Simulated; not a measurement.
# Charge states of Al_i in AlP

An Al interstitial, placed in a void with 6 neighbours (Al_i) in AlP (F4̄3m), in a supercell of 54 atoms, by PBEsol, at geometries from r²SCAN. Zero on the horizontal axis is the valence edge.

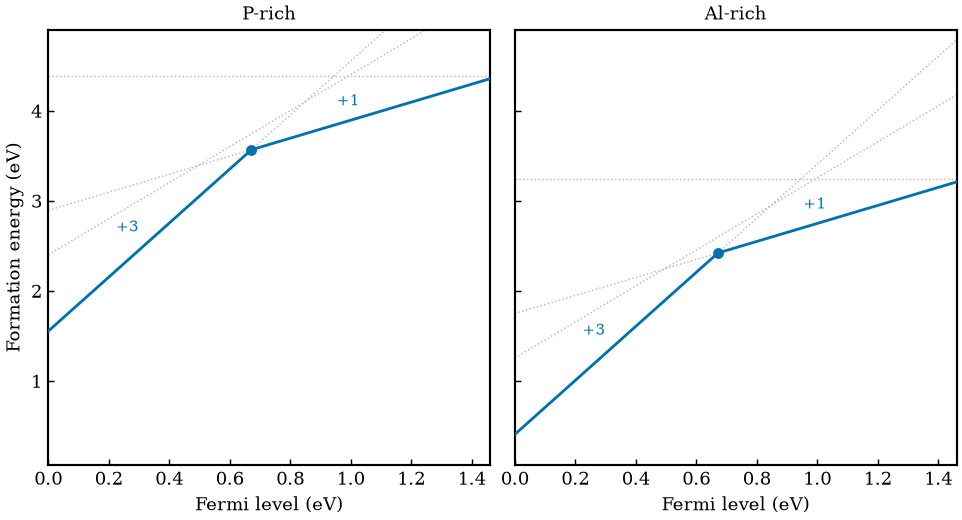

As the Fermi level rises through the gap, the lowest state goes +3 → +1. The transition level is ε(+3/+1) = 0.67 eV above the valence edge. +2 is never the lowest state: the defect goes from +3 straight to +1, which is called negative-U behaviour. ε(+1/0) lies less than 0.2 eV outside the gap, too little to rule it out inside. Going from P-rich to Al-rich conditions lowers all formation energies by 1.15 eV and leaves the transition levels where they are. Dotted lines continue the other charge states. Compounds other than the host aren't considered in these limits. Charge states from +3 to 0 were run. Only this site was run; in some charge states another one may be lower. Charged states carry corrections for the periodic images and the potential's zero, of up to 2.00 eV. The gap of 1.46 eV is that of PBEsol, which is as a rule too small; with a hybrid functional levels can move by several tenths of an eV too.

Unless a measurement is named, the values are calculated.

Wall times in the study that this comes from, which may hold more runs than are used here, all on 4 threads of Intel Xeon Platinum 8259CL at 2.50GHz (Skylake/Cascade Lake), shared host:

| run | level | formula | atoms | charge | k-mesh | cutoff | wall time |
| --- | --- | --- | --- | --- | --- | --- | --- |
| SCF | PBEsol, spin-polarised | Al28P27 | 55 | 0 | 2×2×2 | 420 eV | 88 s |
| SCF | PBEsol | Al28P27 | 55 | +1 | 2×2×2 | 420 eV | 41 s |
| SCF | PBEsol, spin-polarised | Al28P27 | 55 | +2 | 2×2×2 | 420 eV | 91 s |
| SCF | PBEsol | Al28P27 | 55 | +3 | 2×2×2 | 420 eV | 37 s |
| SCF | PBEsol, spin-polarised | Al28P27 | 55 | +1 | 2×2×2 | 420 eV | 93 s |
| SCF | PBEsol | AlP | 54 | 0 | 2×2×2 | 420 eV | 21 s |
| SCF and bands | PBEsol | AlP | 2 | 0 | 9×9×9 | 420 eV | 1.9 s |
| place-levels (post-processing) | PBEsol | Al28P27 | 55 | 0 | – | – | 0.61 s |

Each time is that of one step. Some steps read the files of earlier runs, which need not all be listed here.
